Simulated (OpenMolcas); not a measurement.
## Multiconfigurational calculation, with input and output: Mn²⁺

System: Mn²⁺, among 4 point charges of −2 e at 1.81 Å, tetrahedron (Td), whose field is part of the energies.
Method: state-averaged SS-CASPT2, IPEA shift 0.25, imaginary shift 0.1 hartree, closed shells 3s 3p correlated, active space 5 electrons in the shell 3d, basis ANO-RCC-VDZP, DKH2 scalar Hamiltonian, spin-orbit coupling by RASSI with atomic mean-field integrals (OpenMolcas).

**Input**
```
&GATEWAY
Coord
1

Mn 0.0 0.0 0.0
Basis=ANO-RCC-VDZP
Group=NoSym
NoMove
AngMom=0.0 0.0 0.0
AMFI
XField
4 Angstrom 0
1.045004 1.045004 1.045004 -2.000000
1.045004 -1.045004 -1.045004 -2.000000
-1.045004 1.045004 -1.045004 -2.000000
-1.045004 -1.045004 1.045004 -2.000000
&SEWARD
&RASSCF
FileOrb=start.orb
Symmetry=1
Spin=6
nActEl=5 0 0
Inactive=9
Ras2=5
CIRoot=1 1 1
SDav=1
CIMx=300
Iter=120 100
PrWF=0.3
OrbListing=Nothing
MaxOrb=0
>>> COPY $Project.JobIph JOB001
&RASSCF
FileOrb=start.orb
Symmetry=1
Spin=4
nActEl=5 0 0
Inactive=9
Ras2=5
CIRoot=24 24 1
SDav=24
CIMx=300
Iter=120 100
PrWF=0.3
OrbListing=Nothing
MaxOrb=0
>>> COPY $Project.JobIph JOB002
&RASSCF
FileOrb=start.orb
Symmetry=1
Spin=2
nActEl=5 0 0
Inactive=9
Ras2=5
CIRoot=75 75 1
SDav=75
CIMx=300
Iter=120 100
PrWF=0.3
OrbListing=Nothing
MaxOrb=0
>>> COPY $Project.JobIph JOB003
&RASSI
NrOfJobIphs=3 1 24 75
1
1 2 3 4 5 6 7 8 9 10 11 12 13 14 15 16 17 18 19 20 21 22 23 24
1 2 3 4 5 6 7 8 9 10 11 12 13 14 15 16 17 18 19 20 21 22 23 24 25 26 27
28 29 30 31 32 33 34 35 36 37 38 39 40 41 42 43 44 45 46 47 48 49 50 51
52 53 54 55 56 57 58 59 60 61 62 63 64 65 66 67 68 69 70 71 72 73 74 75
IphNames
JOB001
JOB002
JOB003
EJob
SpinOrbit
DIPRint=1.0
SOCoupling=1000.0
Subsets=2
Property=9
'ANGMOM' 1 'ANGMOM' 2 'ANGMOM' 3 'MLTPL  1' 1 'MLTPL  1' 2 'MLTPL  1' 3
'AMFI' 1 'AMFI' 2 'AMFI' 3
SOProperty=3
'ANGMOM' 1 'ANGMOM' 2 'ANGMOM' 3
>>> COPY JOB001 $Project.JobIph
&CASPT2
Multistate=1 1
Frozen=5
IPEA=0.25
Imaginary=0.1
MaxIter=60
WThr=0.0 0.3 0.05
PrWF=0.5
NoMix
>>> COPY JOB002 $Project.JobIph
&CASPT2
Multistate=24 1 2 3 4 5 6 7 8 9 10 11 12 13 14 15 16 17 18 19 20 21 22
23 24
NoMult
Frozen=5
IPEA=0.25
Imaginary=0.1
MaxIter=60
WThr=0.0 0.3 0.05
PrWF=0.5
NoMix
>>> COPY JOB003 $Project.JobIph
&CASPT2
Multistate=75 1 2 3 4 5 6 7 8 9 10 11 12 13 14 15 16 17 18 19 20 21 22
23 24 25 26 27 28 29 30 31 32 33 34 35 36 37 38 39 40 41 42 43 44 45 46
47 48 49 50 51 52 53 54 55 56 57 58 59 60 61 62 63 64 65 66 67 68 69 70
71 72 73 74 75
NoMult
Frozen=5
IPEA=0.25
Imaginary=0.1
MaxIter=60
WThr=0.0 0.3 0.05
PrWF=0.5
NoMix
```

The file start.orb holds starting orbitals from an earlier step. A driver script formed the levels outside the program, from RASSI's spin-orbit matrix and the CASPT2 energies (for multi-state variants, the effective Hamiltonian), averaged over the components of each term or state. The log and the time are those of the CASPT2 step.

Hardware: 1 thread of Arm Neoverse V1, 24 GiB of memory available, shared host.

Run as:
```bash
OMP_NUM_THREADS=1 MOLCAS_MEM=1689 MOLCAS_PROJECT=a pymolcas a.inp > a.log  # once for each step of the input, in one work folder
```

**The program's output (extracts)**
```
--- CASPT2 ---
Orbital specifications:
      -----------------------

      Symmetry species                           1
                                                 a
      Frozen orbitals                            5
      Inactive orbitals                          4
      Active orbitals                            5
      Secondary orbitals                        20
      Deleted orbitals                           0
      Number of basis functions                 34
Type of calculation                        SS-CASPT2
      Fock operator                              state-specific
      IPEA shift                                 0.25
      Real shift                                 0.00
      Imaginary shift                            0.10
      The input orbitals will be transformed to quasi-canonical
Reference energy:       -1161.3135376999
      E2 (Non-variational):      -0.3195193116
      Shift correction:          -0.0004023910
      E2 (Variational):          -0.3199217026
      Total energy:           -1161.6334594025
      Residual norm:              0.0000006462
      Reference weight:           0.93288
      Contributions to the CASPT2 correlation energy
      Active & Virtual Only:         -0.0759716224
      One Inactive Excited:          -0.1534280079
      Two Inactive Excited:          -0.0901196813
::    CASPT2 Root  1     Total energy:  -1161.63345940
--- CASPT2 ---
Orbital specifications:
      -----------------------

      Symmetry species                           1
                                                 a
      Frozen orbitals                            5
      Inactive orbitals                          4
      Active orbitals                            5
      Secondary orbitals                        20
      Deleted orbitals                           0
      Number of basis functions                 34
Type of calculation                        SS-CASPT2
      Fock operator                              state-specific
      IPEA shift                                 0.25
      Real shift                                 0.00
      Imaginary shift                            0.10
      The input orbitals will be transformed to quasi-canonical
Reference energy:       -1161.1758735506
      E2 (Non-variational):      -0.3334767086
      Shift correction:          -0.0007429258
      E2 (Variational):          -0.3342196343
      Total energy:           -1161.5100931849
      Residual norm:              0.0000003827
      Reference weight:           0.92735
      Contributions to the CASPT2 correlation energy
      Active & Virtual Only:         -0.0831263308
      One Inactive Excited:          -0.1590106179
      Two Inactive Excited:          -0.0913397599
Reference energy:       -1161.1758735506
      E2 (Non-variational):      -0.3328932565
      Shift correction:          -0.0007866749
      E2 (Variational):          -0.3336799314
      Total energy:           -1161.5095534820
      Residual norm:              0.0000007541
      Reference weight:           0.92751
      Contributions to the CASPT2 correlation energy
      Active & Virtual Only:         -0.0827579401
      One Inactive Excited:          -0.1588569368
      Two Inactive Excited:          -0.0912783796
::    CASPT2 Root  1     Total energy:  -1161.51009318
::    CASPT2 Root  2     Total energy:  -1161.50955348
::    CASPT2 Root  3     Total energy:  -1161.51015119
::    CASPT2 Root  4     Total energy:  -1161.51048084
::    CASPT2 Root  5     Total energy:  -1161.51044531
::    CASPT2 Root  6     Total energy:  -1161.51045814
::    CASPT2 Root  7     Total energy:  -1161.50798955
::    CASPT2 Root  8     Total energy:  -1161.50978600
::    CASPT2 Root  9     Total energy:  -1161.50986406
::    CASPT2 Root 10     Total energy:  -1161.49329313
::    CASPT2 Root 11     Total energy:  -1161.49346949
::    CASPT2 Root 12     Total energy:  -1161.49327083
::    CASPT2 Root 13     Total energy:  -1161.48506697
::    CASPT2 Root 14     Total energy:  -1161.48505134
::    CASPT2 Root 15     Total energy:  -1161.48498847
::    CASPT2 Root 16     Total energy:  -1161.48436302
::    CASPT2 Root 17     Total energy:  -1161.48424397
::    CASPT2 Root 18     Total energy:  -1161.43277074
::    CASPT2 Root 19     Total energy:  -1161.43191442
::    CASPT2 Root 20     Total energy:  -1161.43249146
::    CASPT2 Root 21     Total energy:  -1161.43092225
::    CASPT2 Root 22     Total energy:  -1161.42973735
::    CASPT2 Root 23     Total energy:  -1161.42976025
::    CASPT2 Root 24     Total energy:  -1161.42927563
--- CASPT2 ---
Orbital specifications:
      -----------------------

      Symmetry species                           1
                                                 a
      Frozen orbitals                            5
      Inactive orbitals                          4
      Active orbitals                            5
      Secondary orbitals                        20
      Deleted orbitals                           0
      Number of basis functions                 34
Type of calculation                        SS-CASPT2
      Fock operator                              state-specific
      IPEA shift                                 0.25
      Real shift                                 0.00
      Imaginary shift                            0.10
      The input orbitals will be transformed to quasi-canonical
Reference energy:       -1161.1173700099
      E2 (Non-variational):      -0.3329810936
      Shift correction:          -0.0007446981
      E2 (Variational):          -0.3337257917
      Total energy:           -1161.4510958016
      Residual norm:              0.0000004773
      Reference weight:           0.93209
      Contributions to the CASPT2 correlation energy
      Active & Virtual Only:         -0.0807525657
      One Inactive Excited:          -0.1662650517
      Two Inactive Excited:          -0.0859634762
Reference energy:       -1161.1173700099
      E2 (Non-variational):      -0.3329842463
      Shift correction:          -0.0007502306
      E2 (Variational):          -0.3337344769
      Total energy:           -1161.4511044868
      Residual norm:              0.0000004328
      Reference weight:           0.93200
      Contributions to the CASPT2 correlation energy
      Active & Virtual Only:         -0.0807480909
      One Inactive Excited:          -0.1662723734
      Two Inactive Excited:          -0.0859637820
::    CASPT2 Root  1     Total energy:  -1161.45109580
::    CASPT2 Root  2     Total energy:  -1161.45110449
::    CASPT2 Root  3     Total energy:  -1161.45113702
::    CASPT2 Root  4     Total energy:  -1161.45389527
::    CASPT2 Root  5     Total energy:  -1161.45268185
::    CASPT2 Root  6     Total energy:  -1161.45245478
::    CASPT2 Root  7     Total energy:  -1161.45232414
::    CASPT2 Root  8     Total energy:  -1161.45608331
::    CASPT2 Root  9     Total energy:  -1161.45580543
::    CASPT2 Root 10     Total energy:  -1161.45581723
::    CASPT2 Root 11     Total energy:  -1161.45367158
::    CASPT2 Root 12     Total energy:  -1161.45366190
::    CASPT2 Root 13     Total energy:  -1161.45220624
::    CASPT2 Root 14     Total energy:  -1161.44419134
::    CASPT2 Root 15     Total energy:  -1161.44343215
::    CASPT2 Root 16     Total energy:  -1161.44345279
::    CASPT2 Root 17     Total energy:  -1161.44237093
::    CASPT2 Root 18     Total energy:  -1161.44242617
::    CASPT2 Root 19     Total energy:  -1161.43607018
::    CASPT2 Root 20     Total energy:  -1161.43720374
::    CASPT2 Root 21     Total energy:  -1161.43713920
::    CASPT2 Root 22     Total energy:  -1161.43719043
::    CASPT2 Root 23     Total energy:  -1161.43250376
::    CASPT2 Root 24     Total energy:  -1161.43279887
::    CASPT2 Root 25     Total energy:  -1161.43279269
::    CASPT2 Root 26     Total energy:  -1161.41847873
::    CASPT2 Root 27     Total energy:  -1161.41851167
::    CASPT2 Root 28     Total energy:  -1161.41852818
::    CASPT2 Root 29     Total energy:  -1161.41832455
::    CASPT2 Root 30     Total energy:  -1161.41843127
```

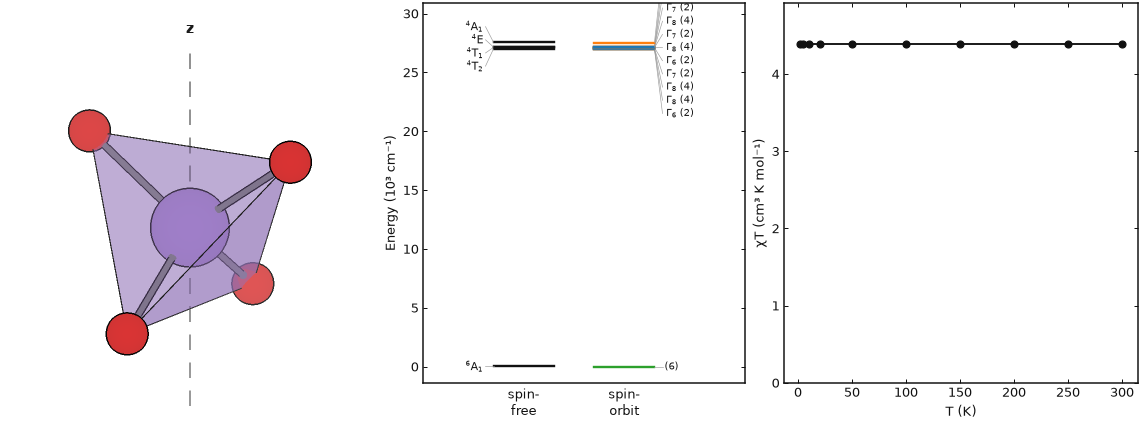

Mn²⁺ (3d⁵) among 4 point charges of −2 e at 1.81 Å, arranged as: tetrahedron (Td), with its levels and susceptibility. Labels give the representation in O, Td, D4 or D3 as the site allows (double group for half-integer spin) where it could be assigned and, in brackets, the degeneracy; spin-free states, where drawn, share the zero of the spin-orbit levels. Powder susceptibility by Van Vleck's formula. The ground level is 6-fold degenerate, 100 % from states of spin multiplicity 6. The next level lies at 27,000 cm⁻¹ (Γ₆). The lowest spin-free state is ⁶A₁, from the free-ion S term. χT is 4.39 cm³ K mol⁻¹ at 2 K and 4.39 at 300 K, an effective moment of 5.92 μB.

**Key numbers**

| quantity | value |
| --- | --- |
| outcome | converged; degenerate states are split by up to 260 cm⁻¹ |
| energy of the lowest spin-free term | −1161.63346 hartree |
| energy of the lowest spin-orbit level | −1161.63354 hartree |
| CASPT2 correlation energy | −0.3199 hartree |
| largest spread among components of a term | 260.1 cm⁻¹ |
| lowest reference weight | 0.917 |
| wall time | 11 s |

**Remarks**

The components of ⁴T2, which symmetry makes degenerate, are split by 260 cm⁻¹ in CASPT2, and those of 10 more by over 50 cm⁻¹. This is an artefact; the levels of such states rest on averages and are uncertain by about as much. To bear in mind: point charges lack covalency, field too small at true ligand charges.
